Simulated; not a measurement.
# GdAl₂Ge₂: which moments are parallel?

GdAl₂Ge₂ (space group C2/m, No. 12). Collinear spins, PBEsol+U. Arrows show the moments; their direction in space is only a way to draw them. Other atoms are drawn small. Thin lines mark a cell that repeats in the calculation.

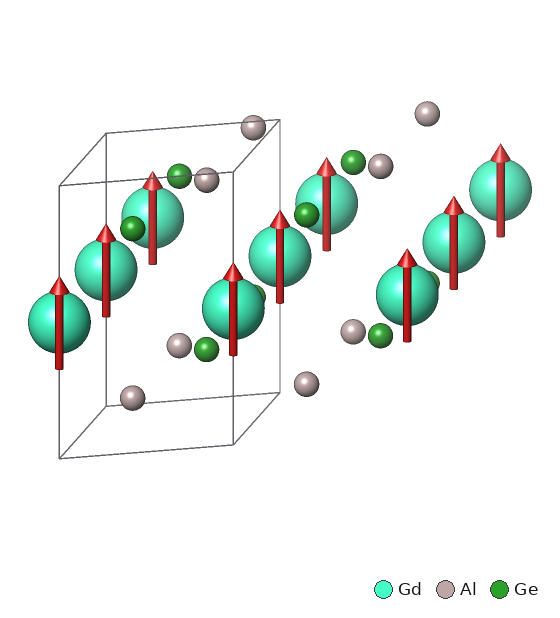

The Gd atoms carry 7.10 μB each, as the program attributes them to the atoms. The cell that ran holds one such atom, so the moments of all Gd atoms are parallel by construction. Whether this order is the lowest in energy takes runs of other orders to tell.

Measured cost: 39 s on 4 threads of Arm Neoverse V2, shared host (SCF, PBEsol+U, spin-polarised, GdAl2Ge2, 5 atoms, k-mesh 12×12×6, cutoff 420 eV).
